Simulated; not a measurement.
# Pb2O: single-point calculation

- system: Pb2O (Cm, 6 atoms in the cell)
- method: DFT PBE, scalar-relativistic, plane waves, PAW, no spin polarisation

The structure derives from an entry of the Crystallography Open Database. Figures and captions count atoms from 1; the log counts them from 0 in places.

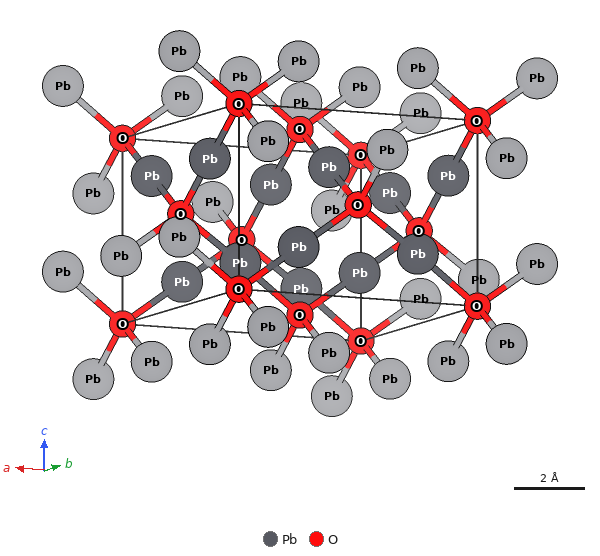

**Figure 1.** The structure (ball-and-stick view of the cell 2 times as large as that of the calculation, set on its symmetry axes, seen at an oblique angle; neighbours outside the cell are drawn fainter). Near neighbours in the crystal (not all of them lie inside the picture): Pb has 2 O at 2.30 to 2.36 Å; O has 4 Pb at 2.30 to 2.36 Å.

### Results in brief

```csv
quantity,value
outcome,converged
space group (tolerance 0.01 Å),Cm (8)
electrons treated,68
free energy,−48757.8473 eV
Fermi energy,8.170 eV
gap on the k-point mesh,none (metallic)
pressure,2.83 GPa
largest force (length of the vector),0.229 eV/Å
hardware,"2 threads of Intel Xeon @ 2.50GHz (Skylake/Cascade Lake), 189 GiB of memory available, shared host"
wall time,2.6 min (CPU time 3.1 min)
peak memory,0.58 GiB
```

Spin–orbit coupling is left out, which matters for Pb.

### Input file
```yaml
crystal:
  lattice:
    - [5.38, 0.0, 0.0]
    - [0.0, 5.38, 0.0]
    - [0.0, 0.0, 5.38]
  atoms:
    - { symbol: Pb, position: [0.25, 0.2592936803, 0.25] }
    - { symbol: Pb, position: [0.75, 0.75, 0.25] }
    - { symbol: Pb, position: [0.25, 0.75, 0.75] }
    - { symbol: Pb, position: [0.75, 0.25, 0.75] }
    - { symbol: O, position: [0.0, 0.0, 0.0] }
    - { symbol: O, position: [0.5, 0.5, 0.5] }
basis:
  ecutwfc: 420
  fft_grid_basis: typed
kpoints:
  mp_grid: { grid: [6, 6, 6] }
hamiltonian:
  xc: pbe
  pseudopotentials: { kind: paw }
scf:
  occupations: { method: gaussian, width: 0.05 }
output:
  forces: true
  stress: true
  eigenvalues: true
  bader: true
  write_density: true
  volumetric_format: npy
```

Run as:
```bash
dft run input.yaml --threads 2 --pin off --max-ram 4096MiB --backend cpu --events-out ev --progress --plain --runs-dir out
```

### Log
```
Engine: dft, x86_64-unknown-linux-gnu
Pseudopotentials: kind: paw
Pseudopotential: Pb, paw, valence charge 14, recommended cutoff 420 eV (normal), Pb.paw
Pseudopotential: O, paw, valence charge 6, recommended cutoff 420 eV (normal), O.paw
Functional definition: PBE
  parameter kappa = 0.804
  parameter beta = 0.06672455060314922
  exchange = pbe_x(kappa = kappa, mu = beta*pi^2/3)
  correlation = pbe_c(beta = beta)
Crystal: 6 atoms, lattice volume = 155.721 Å³
Basis set: ecut = 420 eV, 2969 PW (Γ), exchange–correlation on 72×72×72 points (8 copies of the dense FFT grid, shifted against one another)
Bands: 41, of which v1, the nominal top of the filled ones, is band 34 counted from 1 (33 counted from 0)
Symmetry: 2 space group operations
Space group: Cm (ITA 8), of the structure as read, at distance tolerance 5.4e-5 Å
k-points: 68 of 216 (time reversal used)
Non-local potential: Pb, projectors of the file, l = 0: 2, l = 1: 2, l = 2: 2, l = 3: 2
Non-local potential: O, projectors of the file, l = 0: 2, l = 1: 2, l = 2: 1
PAW form: soft (Blöchl's): semilocal exchange-correlation on the pseudo side does not see the compensation charge
PAW one-centre angular grid: Pb, 590 points (default); XC on 64 Gauss nodes
PAW one-centre angular grid: O, 110 points (default); XC on 64 Gauss nodes
Initial density: superposition of atomic densities (neutral atoms: chi_scale 0, normalization atom), corrected by the library's trained network
Initial wavefunctions: pseudopotential atomic-orbital guess
Functional: x = pbe(κ = 0.804, μ = 0.2195149727645171), c = pbe(β = 0.06672455060314922)
SCF iter   1: F=—  HF=-48757.846365 eV  |F-HF|=—  |Δ(HF+E_count)|=         —  Δρ=4.32e-3  dr2=2.76e-2  ethr=1.77e-3  ⟨swp⟩=8.5  Hψ=13187  notcnv=0  defer=20
preconditioner: auto → Resta (q_TF=auto, 2.376 Å⁻¹)  ε∞=3.7  [insulator: Δε(μ)=0.093 eV  Ē_g=14.932 eV  σ=0.050 eV  W_gap=0.59  n_scr=32 (ndim 8)  ℏωp=24.5 eV  f_vac=0.008  D(μ)=1.40/eV (n_scr^D=6)  ε∞_Penn≈3.7]
SCF iter   2: F=—  HF=-48757.846184 eV  |F-HF|=—  |Δ(HF+E_count)|=   1.81e-4  Δρ=1.62e-3  dr2=4.09e-3  ethr=4.06e-5  ⟨swp⟩=2.3  Hψ=5108  notcnv=0  defer=62
SCF iter   3: F=—  HF=-48757.847090 eV  |F-HF|=—  |Δ(HF+E_count)|=   9.07e-4  Δρ=4.88e-4  dr2=4.18e-4  ethr=6.02e-6  ⟨swp⟩=2.0  Hψ=3210  notcnv=0  defer=26
automatic band count: iteration 3 solves 40 bands in place of 41: the levels show a gap, and the empty bands left out lie too high to hold charge; the band table lists the bands solved (type scf.n_extra_bands for more)
SCF iter   4: F=—  HF=-48757.847335 eV  |F-HF|=—  |Δ(HF+E_count)|=   2.44e-4  Δρ=1.00e-4  dr2=1.41e-5  ethr=6.15e-7  ⟨swp⟩=2.0  Hψ=3313  notcnv=0  defer=26
SCF iter   5: F=—  HF=-48757.847335 eV  |F-HF|=—  |Δ(HF+E_count)|=   2.43e-8  Δρ=2.95e-5  dr2=1.70e-6  ethr=2.08e-8  ⟨swp⟩=2.0  Hψ=4913  notcnv=0  defer=26
SCF iter   6: F=—  HF=-48757.847336 eV  |F-HF|=—  |Δ(HF+E_count)|=   1.29e-6  Δρ=8.84e-6  dr2=1.19e-7  ethr=2.51e-9  ⟨swp⟩=2.5  Hψ=4210  notcnv=0  defer=26
SCF iter   7: F=-48757.847336 eV  HF=-48757.847336 eV  |F-HF|=8.00e-11  |Δ(HF+E_count)|=   1.18e-7  Δρ=2.52e-6  dr2=9.93e-9  ethr=1.47e-10  ⟨swp⟩=9.3  Hψ=10787  notcnv=0
SCF 1 converged in 7 iterations: F = -48757.847336 eV  dr2 = 9.93e-9
  greatest PAW one-centre occupation: 0.984 electrons in one spin orbital (limit 2), on the Pb atom at site 3 (counted from 0), in its partial waves of l = 2
```

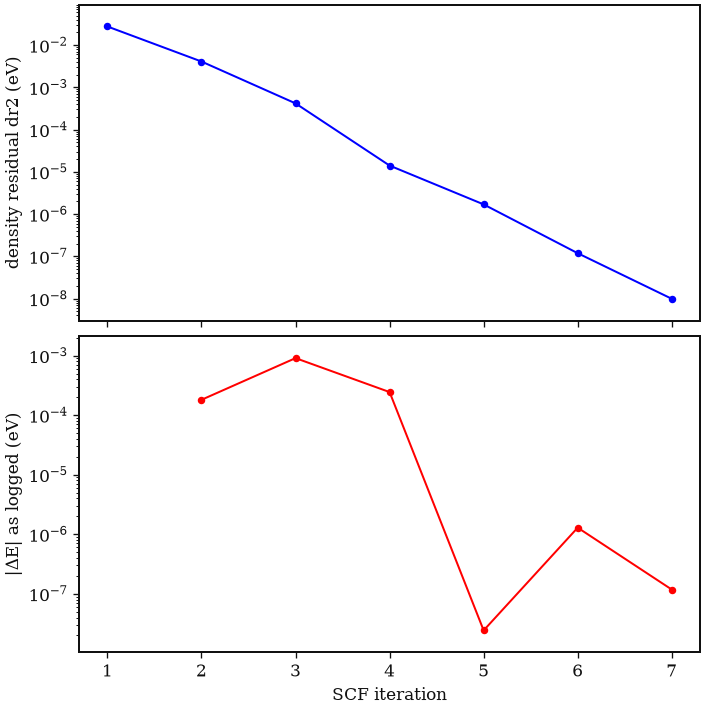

**Figure 2.** Convergence of the self-consistent field: density residual dr2 and size of the energy change against the SCF iteration. The residual falls at every step.

```
SCF converged after 7 iterations
Free energy (F): -48757.847336 eV
Harris-Foulkes:  -48757.847336 eV  (|F-HF|=8.00e-11)
Internal energy: -48757.845703 eV  (E = F + TS)
E sigma→0 (E₀):  -48757.846520 eV
Entropy (-TS):   -0.001633 eV (-0.272 meV/atom)
Fermi energy:    8.170230 eV
--- Per-component energies (eV) ---
  E_band       = -260.205948
  E_kinetic    = 1501.116652
  E_local      = -5403.569922  (includes V_loc(G=0)·N_el)
  E_nonlocal   = 1498.434464
  E_hartree    = 2133.737263
  E_xc         = -1028.416888
  E_vxc        = -714.986759  (∫ρ·V_xc dr)
  E_paw        = -41937.860108  (= ΣΔE_a)
  E_vpaw       = -1408.682844  (= ΣTr[D̂ρ^β])
  E_aug_tail   = 0.004947  (compensation charges beyond the density's cutoff)
  E_ewald      = -5521.292113
  E_smearing   = -0.001633  (= −TS)
  E_closure    = 0.000000  (closes the sum)
  Σ components = -48757.847336   (vs F -48757.847336, Δ=0.00e0)
--- Forces (eV/Å), atoms counted from 1 ---
  atom   1  Pb    -0.12955919    -0.13692040    -0.12955919
  atom   2  Pb     0.05372824     0.07060874    -0.04347888
  atom   3  Pb    -0.04347888     0.07060874     0.05372824
  atom   4  Pb     0.04350038    -0.04033197     0.04350038
  atom   5  O      0.03411688     0.01661783     0.03411688
  atom   6  O      0.04169281     0.01941725     0.04169281
  max |Σ_I F_I| component: 2.34e-7 eV/Å
--- Stress (GPa, compression-positive) ---
        2.829218       0.003265       0.008464
        0.003265       2.824914       0.003265
        0.008464       0.003265       2.829218
  P = ⅓ Tr σ = 2.8278 GPa (28.278 kbar)
--- Band table (eV; the first three rows and the last of 68) ---
  k-point 0: bands = ["-10.3868", "-9.2162", "-8.3148", "-8.3146", "-8.2610", "-8.2609", "-8.2607", "-8.2011", "-8.2011", "-8.1999", "-8.1281", "-8.1281", "-8.1279", "-8.1047", "-8.1043", "-8.0168", "-8.0168", "-8.0156", "-8.0108", "-8.0107", "-8.0106", "-7.0306", "0.0749", "0.8111", "0.8136", "0.8151", "4.3397", "4.3400", "4.3435", "6.1482", "6.1491", "7.6500", "7.6504", "7.6513", "10.3098", "10.3101", "10.3126", "10.9133", "13.6559", "13.6860"]
  k-point 1: bands = ["-10.3370", "-9.3625", "-8.3082", "-8.3017", "-8.2576", "-8.2534", "-8.2531", "-8.1900", "-8.1892", "-8.1684", "-8.1391", "-8.1341", "-8.1333", "-8.1092", "-8.0995", "-8.0280", "-8.0267", "-8.0195", "-8.0141", "-8.0140", "-7.9010", "-7.0628", "0.0340", "0.6449", "0.8250", "0.8297", "4.3399", "4.3573", "4.5429", "6.3187", "6.5704", "7.3523", "7.5228", "7.5413", "9.7280", "10.2740", "10.3156", "11.1460", "12.6583", "13.1523"]
  k-point 2: bands = ["-10.1930", "-9.6517", "-8.2911", "-8.2661", "-8.2585", "-8.2348", "-8.2338", "-8.1710", "-8.1629", "-8.1624", "-8.1515", "-8.1439", "-8.1434", "-8.1218", "-8.0857", "-8.0619", "-8.0597", "-8.0405", "-8.0167", "-8.0164", "-7.6277", "-7.1680", "-0.0148", "0.3166", "0.8511", "0.8584", "4.3456", "4.3765", "5.0768", "6.5957", "6.8200", "7.3126", "7.3400", "7.7489", "8.6439", "10.1796", "10.2455", "10.9590", "11.6957", "12.9249"]
  k-point 67: bands = ["-10.3790", "-9.2305", "-8.2575", "-8.2572", "-8.2572", "-8.2415", "-8.2413", "-8.2412", "-8.1872", "-8.1871", "-8.1858", "-8.1509", "-8.1505", "-8.1248", "-8.1247", "-8.0363", "-8.0360", "-8.0350", "-8.0168", "-8.0167", "-8.0167", "-6.7631", "0.0963", "0.0977", "0.0985", "2.7346", "3.5657", "3.5657", "3.5704", "7.2844", "7.3187", "7.3396", "7.3507", "7.3714", "7.4036", "9.5712", "12.8473", "12.8505", "12.8568", "12.8595"]
--- Bader charges: 6 sites ---
  site symbol  charge [e]  shift [e]
     0     Pb      0.5956     0.0001
     1     Pb      0.5956     0.0002
     2     Pb      0.5956     0.0002
     3     Pb      0.5959     0.0002
     4      O     -1.1909     0.0003
     5      O     -1.1918     0.0003
  estimated error of the sums over rays = 4.2e-4 e
```

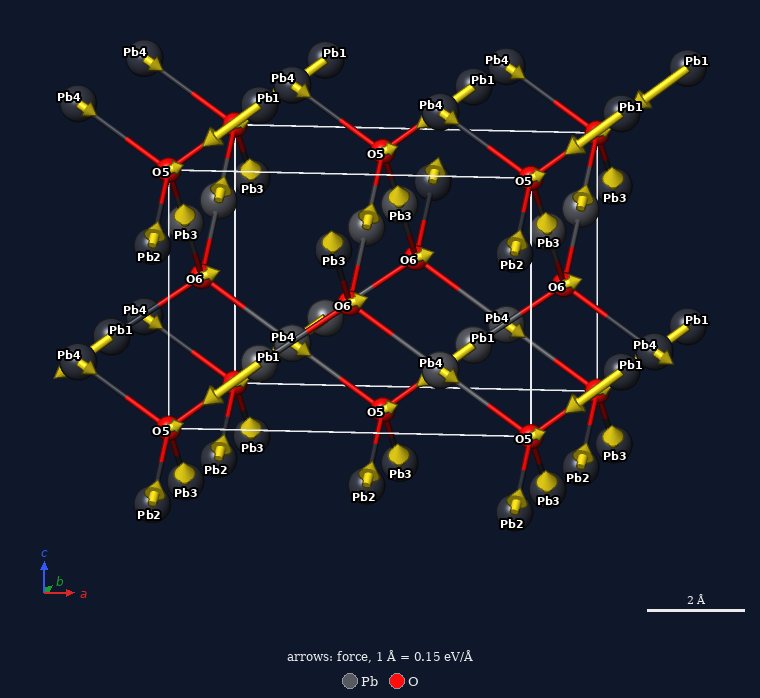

**Figure 3.** Forces on the atoms as yellow arrows (ball-and-stick view of the cell 2 times as large as that of the calculation, set on its symmetry axes, seen slightly off an axis; neighbours outside the cell are drawn fainter; atoms are numbered from 1 in the order of the input). The largest act on Pb1 (0.23 eV/Å); Pb2, Pb3 (0.10 eV/Å); Pb4 (0.07 eV/Å). The geometry is not a stationary point of this energy.

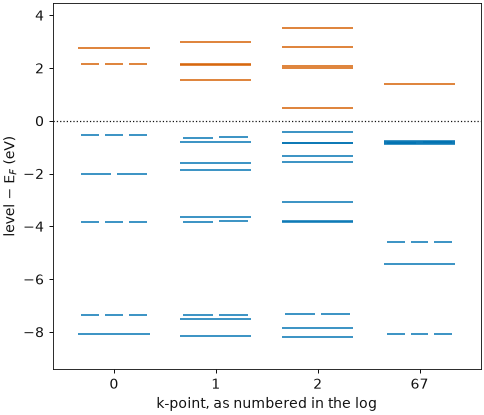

**Figure 4.** Kohn–Sham levels near the Fermi level (dotted) at the few k-points that the log prints; levels within 0.02 eV of each other stand side by side. The system is metallic on the full mesh.
